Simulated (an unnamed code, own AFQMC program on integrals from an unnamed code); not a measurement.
**GeO (singlet): quantum Monte Carlo beside coupled cluster at distance Ge1–O2 = 3.514 Å, cc-pVDZ**

How near does AFQMC come to the top of the ladder for GeO (singlet)?

Program: unnamed code, Gaussian basis, and an in-house AFQMC program on its integrals; all values are calculated. Level of theory: cc-pVDZ, frozen cores. These are calculated values, not measurements.

Plan: PBE (unrestricted); r2SCAN (unrestricted); PBE0 (unrestricted); B3LYP (unrestricted); wB97M-V (unrestricted); B2PLYP (unrestricted); CCSD(T) on RHF; CCSDT(Q) on RHF; Phaseless AFQMC, CISD trial on RHF; UHF; CCSD(T) on UHF; CCSDT(Q) on UHF; Phaseless AFQMC, CISD trial on UHF; Phaseless AFQMC, single-determinant trial on UHF.

3 further runs of the same task are left out: 3 that didn't finish.

### Step 1. The geometry

The geometry derives from a PBE0/def2-TZVP stationary point (not a proven minimum). One bond is set to the value named and the two fragments are kept rigid. No spin-orbit coupling is included. The filled d shell of Ge may be among the frozen orbitals whatever the setting's name suggests; the logs give the count.

2 atoms, charge 0, spin multiplicity 1.

Atoms are counted from 1 here; the program's logs count them from 0.

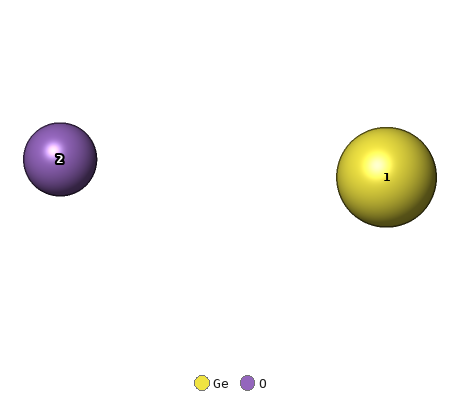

The geometry (germanium yellow, oxygen purple); atoms are numbered from 1 in the order of the file.

### Step 2. PBE (unrestricted)

Contents of in.yaml:

```yaml
crystal:
  periodic: [false, false, false]
  atoms:
    - {symbol: Ge, position_ang: [0.000000, 0.000000, 0.000000]}
    - {symbol: O, position_ang: [0.000000, 0.000000, 3.514000]}
basis:
  gaussian: {orbitals: cc-pVDZ}
magnetization: {spin_polarized: true, initial_magnetization: 0}
hamiltonian: {xc: {name: PBE}}
output: {orbitals: {seedname: orbitals}}
```

Started as:

```
> dft run in.yaml --threads 1 --pin off --events-out ev --progress --plain --max-ram 1382MiB
```

Output:

```text
Functional definition: PBE
  name "PBE"
  cite "Perdew, Burke & Ernzerhof, Phys. Rev. Lett. 77, 3865 (1996) doi:10.1103/PhysRevLett.77.3865"
  parent pbe
  parameter kappa = 0.804
  parameter beta = 0.06672455060314922
  exchange = pbe_x(kappa = kappa, mu = beta*pi^2/3)
  correlation = pbe_c(beta = beta)
459 factors; integrals over basis functions are off by at most 3.9e-4 eV
mean field evaluation 1: about -58512.1396 eV, gradient 6.5e1 eV
mean field evaluation 2: about -58069.4911 eV, gradient 7.9e1 eV
mean field evaluation 4: about -58511.6911 eV, gradient 6.7e1 eV
mean field evaluation 8: about -58546.2059 eV, gradient 4.1e-1 eV
mean field evaluation 16: about -58546.3908 eV, gradient 2.0e0 eV
mean field evaluation 32: about -58547.5029 eV, gradient 2.7e-1 eV
mean field evaluation 64: about -58463.0732 eV, gradient 1.2e2 eV
mean field evaluation 96: about -58545.8044 eV, gradient 7.2e-1 eV
mean field evaluation 128: about -58547.3294 eV, gradient 3.8e-6 eV
mean field evaluation 160: about -58544.3801 eV, gradient 1.2e1 eV
mean field evaluation 192: about -58543.4061 eV, gradient 1.7e1 eV
mean field evaluation 224: about -58547.3211 eV, gradient 1.9e0 eV
mean field evaluation 256: about -58546.2276 eV, gradient 1.0e1 eV
mean field evaluation 288: about -58545.9107 eV, gradient 4.8e0 eV
mean field evaluation 320: about -58547.2713 eV, gradient 1.6e-2 eV
mean field -58547.50346687 eV, -2151.5810674843 hartree, gradient 1.1e-5 eV, S^2 1.621979; 18 other end points of the search recorded, 0 dependent functions left out
reference -58547.50349494 eV, -2151.5810685158 hartree; 20, 20 occupied and 21, 21 virtual orbitals, 459 factors
Total energy: -58547.50349494 eV, -2151.5810685158 hartree
```

Wall time 4.3 s (1 thread of AMD EPYC 9R45 (Zen 5), shared host).

From the report: ⟨S²⟩ of the determinant 1.622 (pure singlet: 0.00). The determinant is far from a pure spin state, so its energy mixes those of several spin states (harmless only where they are near-degenerate, as at dissociation).

### Step 3. r2SCAN (unrestricted)

Edit in.yaml of step 2 so:

```diff
@@ -8,3 +8,2 @@
 magnetization: {spin_polarized: true, initial_magnetization: 0}
-hamiltonian: {xc: {name: PBE}}
-output: {orbitals: {seedname: orbitals}}
+hamiltonian: {xc: {name: r2SCAN}}
```

Launched as before.

Output, shortened:

```text
Functional definition: r2SCAN
  name "r2SCAN"
  cite "Furness, Kaplan, Ning, Perdew & Sun, J. Phys. Chem. Lett. 11, 8208 (2020) doi:10.1021/acs.jpclett.0c02405"
  cite "Furness, Kaplan, Ning, Perdew & Sun, J. Phys. Chem. Lett. 11, 9248 (2020) doi:10.1021/acs.jpclett.0c03077"
  parent r2scan
[...]
459 factors; integrals over basis functions are off by at most 3.9e-4 eV
[...]
mean field -58556.72785321 eV, -2151.9200574297 hartree, gradient 2.2e-6 eV, S^2 1.761961; 20 other end points of the search recorded, 0 dependent functions left out
reference -58556.72786155 eV, -2151.9200577364 hartree; 20, 20 occupied and 21, 21 virtual orbitals, 459 factors
Total energy: -58556.72786155 eV, -2151.9200577364 hartree
```

Run time: 18 s. Hardware: 1 thread of AMD EPYC 9R45 (Zen 5), shared host.

From the report: ⟨S²⟩ of the determinant 1.762 (pure singlet: 0.00). The determinant is far from a pure spin state, so its energy mixes those of several spin states (harmless only where they are near-degenerate, as at dissociation).

### Step 4. PBE0 (unrestricted)

Edit in.yaml of step 3 so:

```diff
@@ -8,2 +8,3 @@
 magnetization: {spin_polarized: true, initial_magnetization: 0}
-hamiltonian: {xc: {name: r2SCAN}}
+hamiltonian: {xc: {name: PBE0}}
+output: {orbitals: {seedname: orbitals}}
```

Same command.

Output, shortened:

```text
Functional definition: PBE0
  name "PBE0"
  cite "Adamo & Barone, J. Chem. Phys. 110, 6158 (1999) doi:10.1063/1.478522"
  cite "Perdew, Burke & Ernzerhof, Phys. Rev. Lett. 77, 3865 (1996) doi:10.1103/PhysRevLett.77.3865"
  parent pbe
[...]
459 factors; integrals over basis functions are off by at most 3.9e-4 eV
[...]
mean field -58548.85686728 eV, -2151.6308040320 hartree, gradient 7.2e-6 eV, S^2 1.828416; 14 other end points of the search recorded, 0 dependent functions left out
reference -58548.85688825 eV, -2151.6308048027 hartree; 20, 20 occupied and 21, 21 virtual orbitals, 459 factors
Total energy: -58548.85688825 eV, -2151.6308048027 hartree
```

Run time: 5.5 s. Hardware: 1 thread of AMD EPYC 9R45 (Zen 5), shared host.

From the report: ⟨S²⟩ of the determinant 1.828 (pure singlet: 0.00). The determinant is far from a pure spin state, so its energy mixes those of several spin states (harmless only where they are near-degenerate, as at dissociation).

### Step 5. B3LYP (unrestricted)

Edit in.yaml of step 4 so:

```diff
@@ -8,3 +8,2 @@
 magnetization: {spin_polarized: true, initial_magnetization: 0}
-hamiltonian: {xc: {name: PBE0}}
-output: {orbitals: {seedname: orbitals}}
+hamiltonian: {xc: {name: B3LYP}}
```

The command is unchanged.

Output, shortened:

```text
Functional definition: B3LYP
  name "B3LYP"
  cite "Stephens, Devlin, Chabalowski & Frisch, J. Phys. Chem. 98, 11623 (1994) doi:10.1021/j100096a001"
  cite "Becke, Phys. Rev. A 38, 3098 (1988) doi:10.1103/PhysRevA.38.3098"
  cite "Lee, Yang & Parr, Phys. Rev. B 37, 785 (1988) doi:10.1103/PhysRevB.37.785"
  cite "Vosko, Wilk & Nusair, Can. J. Phys. 58, 1200 (1980) doi:10.1139/p80-159"
[...]
459 factors; integrals over basis functions are off by at most 3.9e-4 eV
[...]
mean field -58559.44058753 eV, -2152.0197485771 hartree, gradient 1.7e-6 eV, S^2 1.762272; 17 other end points of the search recorded, 0 dependent functions left out
reference -58559.44076260 eV, -2152.0197550111 hartree; 20, 20 occupied and 21, 21 virtual orbitals, 459 factors
Total energy: -58559.44076260 eV, -2152.0197550111 hartree
```

Run time: 6 s. Hardware: 1 thread of AMD EPYC 9R45 (Zen 5), shared host.

From the report: ⟨S²⟩ of the determinant 1.762 (pure singlet: 0.00). The determinant is far from a pure spin state, so its energy mixes those of several spin states (harmless only where they are near-degenerate, as at dissociation).

### Step 6. wB97M-V (unrestricted)

Edit in.yaml of step 5 so:

```diff
@@ -8,2 +8,3 @@
 magnetization: {spin_polarized: true, initial_magnetization: 0}
-hamiltonian: {xc: {name: B3LYP}}
+hamiltonian: {xc: {name: wB97M-V}}
+output: {orbitals: {seedname: orbitals}}
```

The command is unchanged.

Output, shortened:

```text
Functional definition: wB97M-V
  name "wB97M-V"
  cite "Mardirossian & Head-Gordon, J. Chem. Phys. 144, 214110 (2016) doi:10.1063/1.4952647"
  cite "Becke, J. Chem. Phys. 107, 8554 (1997) doi:10.1063/1.475007"
  cite "Vydrov & Van Voorhis, J. Chem. Phys. 133, 244103 (2010) doi:10.1063/1.3521275"
  # Of w^i u^j: cxij and so on, Table III.
[...]
  gx(w, u) = 1 - cx + cx01*u + cx10*w
  gss(w, u) = css00 + css04*u^4 + css10*w + css20*w^2 + css43*w^4*u^3
  gos(w, u) = cos00 + cos10*w + (cos20 + cos21*u)*w^2 + (cos60 + cos61*u)*w^6
[...]
      + integral(e_c_pw_mod_opposite_spin*gos(b97_w_opposite, b97_u_opposite)) + vv10(b, c)
459 factors; integrals over basis functions are off by at most 3.9e-4 eV
107 factors; integrals over basis functions are off by at most 7.4e-5 eV
[...]
mean field -58554.45552040 eV, -2151.8365507392 hartree, gradient 4.5e-6 eV, S^2 1.889224; 8 other end points of the search recorded, 0 dependent functions left out
reference -58554.45554573 eV, -2151.8365516701 hartree; 20, 20 occupied and 21, 21 virtual orbitals, 459 factors
Total energy: -58554.45554573 eV, -2151.8365516701 hartree
```

It took 11 s on 1 thread of AMD EPYC 9R45 (Zen 5), shared host.

From the report: ⟨S²⟩ of the determinant 1.889 (pure singlet: 0.00). The determinant is far from a pure spin state, so its energy mixes those of several spin states (harmless only where they are near-degenerate, as at dissociation).

### Step 7. B2PLYP (unrestricted)

Edit in.yaml of step 6 so:

```diff
@@ -8,3 +8,3 @@
 magnetization: {spin_polarized: true, initial_magnetization: 0}
-hamiltonian: {xc: {name: wB97M-V}}
-output: {orbitals: {seedname: orbitals}}
+hamiltonian: {xc: {name: B2PLYP}}
+correlation: {electrons: outside_noble_gas}
```

Same command.

Output, shortened:

```text
Functional definition: B2PLYP
  name "B2PLYP"
  cite "Grimme, J. Chem. Phys. 124, 034108 (2006) doi:10.1063/1.2148954"
  cite "Becke, Phys. Rev. A 38, 3098 (1988) doi:10.1103/PhysRevA.38.3098"
  cite "Lee, Yang & Parr, Phys. Rev. B 37, 785 (1988) doi:10.1103/PhysRevB.37.785"
[...]
459 factors; integrals over basis functions are off by at most 3.9e-4 eV
[...]
mean field -58543.92886614 eV, -2151.4497033303 hartree, gradient 1.8e-7 eV, S^2 1.997538; 8 other end points of the search recorded, 0 dependent functions left out
15 core orbitals not correlated: weight in the atoms' cores, before any rotation towards them, 1.000 or more for the frozen orbitals, at most 0.000 for the correlated occupied ones
reference -58543.92897703 eV, -2151.4497074055 hartree; 5, 5 occupied and 21, 21 virtual orbitals, 459 factors
second order -4.69251481 eV of doubles, -0.00000000 eV of singles
Total energy: -58545.19595603 eV, -2151.4962680248 hartree
```

Run time: 4 s. Hardware: 1 thread of AMD EPYC 9R45 (Zen 5), shared host.

From the report: ⟨S²⟩ of the determinant 1.998 (pure singlet: 0.00). The determinant is far from a pure spin state, so its energy mixes those of several spin states (harmless only where they are near-degenerate, as at dissociation).

### Step 8. CCSD(T) on RHF

Contents of in.yaml:

```yaml
crystal:
  periodic: [false, false, false]
  atoms:
    - {symbol: Ge, position_ang: [0.000000, 0.000000, 0.000000]}
    - {symbol: O, position_ang: [0.000000, 0.000000, 3.514000]}
basis:
  gaussian: {orbitals: cc-pVDZ}
magnetization: {spin_polarized: false}
correlation: {method: ccsd_t, electrons: outside_noble_gas, hamiltonian_folder: ham}
```

Launched as before.

Output, shortened:

```text
Functional definition: HF
  name "HF"
  cite "Fock, Z. Phys. 61, 126 (1930) doi:10.1007/BF01340294"
  parent pbe
[...]
459 factors; integrals over basis functions are off by at most 3.9e-4 eV
[...]
mean field -58501.93325416 eV, -2149.9063930558 hartree, gradient 2.1e-6 eV, S^2 0.000000; 22 other end points of the search recorded, 0 dependent functions left out; unrestricted orbitals would lower it
[...]
determinant -58501.93325416 eV, -2149.9063930558 hartree, with singles and doubles -58508.13326850 eV, -2150.1342393804 hartree
determinant -58501.73680526 eV, -2149.8991736918 hartree, with singles and doubles -58507.89212911 eV, -2150.1253776710 hartree
determinant -58501.66875093 eV, -2149.8966727414 hartree, with singles and doubles -58507.90514348 eV, -2150.1258559404 hartree
determinant -58501.55014263 eV, -2149.8923139669 hartree, with singles and doubles -58507.85298874 eV, -2150.1239392889 hartree
[...]
determinant -58497.46601533 eV, -2149.7422250568 hartree, with singles and doubles -58510.24750548 eV, -2150.2119361563 hartree
determinant -58496.47080294 eV, -2149.7056516760 hartree, with singles and doubles -58510.18234432 eV, -2150.2095415277 hartree
unrestricted determinant -58506.84698161 eV, -2150.0869692088 hartree, S^2 2.0126
15 core orbitals not correlated: weight in the atoms' cores, before any rotation towards them, 1.000 or more for the frozen orbitals, at most 0.000 for the correlated occupied ones
reference -58497.46601533 eV, -2149.7422250568 hartree; 5, 5 occupied and 21, 21 virtual orbitals, 459 factors
second order -17.81626532 eV of doubles, -0.00000000 eV of singles
cycle   1  -9.63219035 eV  change    -1.0e0 eV  update   1.4e-1
[...]
cycle  27  -12.78147615 eV  change   -1.0e-5 eV  update   1.8e-6
perturbative correction -3.25511377 eV, -0.1196232247 hartree
WARN: the results are in doubt because among natural orbitals full CI differs from the method by +1.780 eV
Total energy: -58513.50260526 eV, -2150.3315588666 hartree
In doubt: among natural orbitals full CI differs from the method by +1.780 eV
```

It took 4.5 s on 1 thread of AMD EPYC 9R45 (Zen 5), shared host.

From the report: correlation -16.0366 eV; T1 0.072; largest double amplitude 0.72. Mind the lines of doubt at the end of the log.

This run also writes the integrals to the folder ham.

### Step 9. CCSDT(Q) on RHF

Edit in.yaml of step 8 so:

```diff
@@ -8,2 +8,2 @@
 magnetization: {spin_polarized: false}
-correlation: {method: ccsd_t, electrons: outside_noble_gas, hamiltonian_folder: ham}
+correlation: {method: ccsdt_q, electrons: outside_noble_gas}
```

The command is unchanged.

Output, shortened:

```text
Functional definition: HF
  name "HF"
  cite "Fock, Z. Phys. 61, 126 (1930) doi:10.1007/BF01340294"
  parent pbe
[...]
702 factors; integrals over basis functions are off by at most 1.5e-7 eV
[...]
mean field -58501.93325741 eV, -2149.9063931753 hartree, gradient 3.2e-6 eV, S^2 0.000000; 26 other end points of the search recorded, 0 dependent functions left out; unrestricted orbitals would lower it
[...]
determinant -58501.93325741 eV, -2149.9063931753 hartree, with singles and doubles -58508.13328284 eV, -2150.1342399072 hartree
determinant -58501.73683833 eV, -2149.8991749070 hartree, with singles and doubles -58507.89218032 eV, -2150.1253795532 hartree
determinant -58501.66879231 eV, -2149.8966742620 hartree, with singles and doubles -58507.90476529 eV, -2150.1258420422 hartree
determinant -58501.55019939 eV, -2149.8923160526 hartree, with singles and doubles -58507.85302298 eV, -2150.1239405473 hartree
[...]
determinant -58497.46602988 eV, -2149.7422255916 hartree, with singles and doubles -58510.24749713 eV, -2150.2119358492 hartree
determinant -58496.47085183 eV, -2149.7056534726 hartree, with singles and doubles -58510.18230926 eV, -2150.2095402392 hartree
unrestricted determinant -58506.84699368 eV, -2150.0869696525 hartree, S^2 2.0126
15 core orbitals not correlated: weight in the atoms' cores, before any rotation towards them, 1.000 or more for the frozen orbitals, at most 0.000 for the correlated occupied ones
reference -58497.46602988 eV, -2149.7422255916 hartree; 5, 5 occupied and 21, 21 virtual orbitals, 702 factors
second order -17.81633576 eV of doubles, -0.00000000 eV of singles
cycle   1  -9.63219723 eV  change    -1.0e0 eV  update   1.6e-1
[...]
cycle  55  -14.70822690 eV  change   -3.3e-7 eV  update   9.0e-8
perturbative correction 2.81873700 eV, 0.1035866741 hartree
WARN: the results are in doubt because among natural orbitals full CI differs from the method by -2.015 eV
Total energy: -58509.35551978 eV, -2150.1791562864 hartree
In doubt: among natural orbitals full CI differs from the method by -2.015 eV
```

Run time: 7.5 s. Hardware: 1 thread of AMD EPYC 9R45 (Zen 5), shared host.

From the report: correlation -11.8895 eV; T1 0.096; largest double amplitude 0.94. The program marks this result as in doubt; its last lines say why.

### Step 10. Phaseless AFQMC, CISD trial on RHF

It reads the integrals that the CCSD(T) run on this determinant wrote.

Started as:

```
> afqmc ham --method phaseless --trial cisd --walkers 70 --populations 1 --least-time 40 --time-step 0.005 --steps-per-block 50 --equilibration-blocks 40 --max-blocks 300 --target-error 0.00076 --factor-cut 1e-05 --seed 4891 --release-times 0.24,0.51,0.99,1.62,2.4 --release-step 0.03 --release-every 4 --taylor-order 6
```

Output:

```text
orbitals 26  electrons 5 5  factors 150 of 459
reference energy -2149.74222506 Eh
CCSD correlation -0.46970687 Eh in 25 cycles, weight of the determinant in the CISD state 0.4441
energy of the start -2150.211932 Eh
 block  time / (1/Eh)  mean weight  energy / Eh
     1     0.250  0.9993  -2150.193281
     2     0.500  0.9981  -2150.195235
     3     0.750  0.9999  -2150.216159
     4     1.000  1.0010  -2150.198122
     5     1.250  1.0009  -2150.199032
     6     1.500  1.0004  -2150.208041
     7     1.750  0.9998  -2150.230270
     8     2.000  0.9983  -2150.225726
     9     2.250  0.9981  -2150.223510
    10     2.500  1.0012  -2150.223083
    17     4.250  1.0012  -2150.203478
    25     6.250  0.9982  -2150.216383
    33     8.250  1.0001  -2150.231122
    41    10.250  1.0021  -2150.214879
    49    12.250  0.9993  -2150.228088
    57    14.250  0.9999  -2150.222392
    65    16.250  1.0004  -2150.201585
    73    18.250  0.9990  -2150.230080
    81    20.250  1.0057  -2150.259217
    89    22.250  0.9973  -2150.223759
    97    24.250  1.0023  -2150.238964
   105    26.250  0.9965  -2150.223516
   113    28.250  1.0001  -2150.221731
   121    30.250  0.9988  -2150.260901
   129    32.250  1.0027  -2150.313239
   137    34.250  1.0030  -2150.220677
   145    36.250  0.9972  -2150.195668
   153    38.250  1.0001  -2150.203384
   161    40.250  1.0082  -2150.254199
   169    42.250  0.9976  -2150.181606
   177    44.250  0.9996  -2150.192159
   185    46.250  1.0048  -2150.158721
   193    48.250  0.9979  -2150.172474
   201    50.250  1.0030  -2150.328657
   209    52.250  0.9978  -2150.203706
   217    54.250  0.9987  -2150.154509
   225    56.250  0.9972  -2150.220380
   233    58.250  0.9975  -2150.189874
   241    60.250  1.0023  -2150.211018
   249    62.250  1.0002  -2150.211997
   257    64.250  0.9991  -2150.214383
   265    66.250  0.9947  -2150.212179
   273    68.250  1.0030  -2150.214999
   281    70.250  0.9988  -2150.219947
   289    72.250  1.0020  -2150.202962
   297    74.250  1.0004  -2150.243232
   305    76.250  0.9966  -2150.212659
   313    78.250  1.0037  -2150.259303
   321    80.250  0.9999  -2150.235938
   329    82.250  0.9993  -2150.175857
   337    84.250  0.9992  -2150.166407
blocks merged  error / Eh  count
     1  0.001846  300
     2  0.002218  150
     4  0.002546  75
     8  0.002890  37
    16  0.003472  18
    32  0.002908  9
released: time / (1/Eh)  energy / Eh  error  mean overlap
  0.24  -2150.225043  0.003557  0.9913
  0.51  -2150.234527  0.003850  0.9960
  0.99  -2150.237205  0.004914  1.0236
  1.62  -2150.236615  0.006393  1.0438
  2.40  -2150.229971  0.011663  1.1031
energy -2150.215982 +/- 0.003472 Eh
```

Energy -58510.3576 ± 0.0945 eV. The run doesn't count as converged. Caveats: constraint bias not in the error; error above the target; large difference.

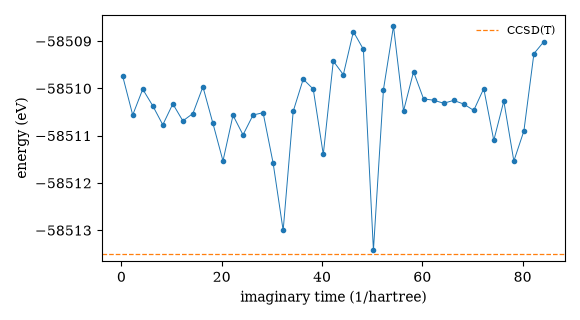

Block energies along the walk.

### Step 11. UHF

Contents of in.yaml:

```yaml
crystal:
  periodic: [false, false, false]
  atoms:
    - {symbol: Ge, position_ang: [0.000000, 0.000000, 0.000000]}
    - {symbol: O, position_ang: [0.000000, 0.000000, 3.514000]}
basis:
  gaussian: {orbitals: cc-pVDZ}
magnetization: {spin_polarized: true, initial_magnetization: 0}
hamiltonian: {xc: hf}
output: {orbitals: {seedname: orbitals}}
```

Started as:

```
> dft run in.yaml --threads 1 --pin off --events-out ev --progress --plain --max-ram 1382MiB
```

Output, shortened:

```text
Functional definition: HF
  name "HF"
  cite "Fock, Z. Phys. 61, 126 (1930) doi:10.1007/BF01340294"
  parent pbe
[...]
459 factors; integrals over basis functions are off by at most 3.9e-4 eV
[...]
mean field -58506.84698161 eV, -2150.0869692089 hartree, gradient 4.5e-6 eV, S^2 2.012581; 9 other end points of the search recorded, 0 dependent functions left out
reference -58506.84698161 eV, -2150.0869692089 hartree; 20, 20 occupied and 21, 21 virtual orbitals, 459 factors
Total energy: -58506.84698161 eV, -2150.0869692089 hartree
```

Wall time 1.3 s (1 thread of AMD EPYC 9R45 (Zen 5), shared host).

From the report: ⟨S²⟩ of the determinant 2.013 (pure singlet: 0.00). The determinant is far from a pure spin state, so its energy mixes those of several spin states (harmless only where they are near-degenerate, as at dissociation).

(Part 1 of 2 ends here.)
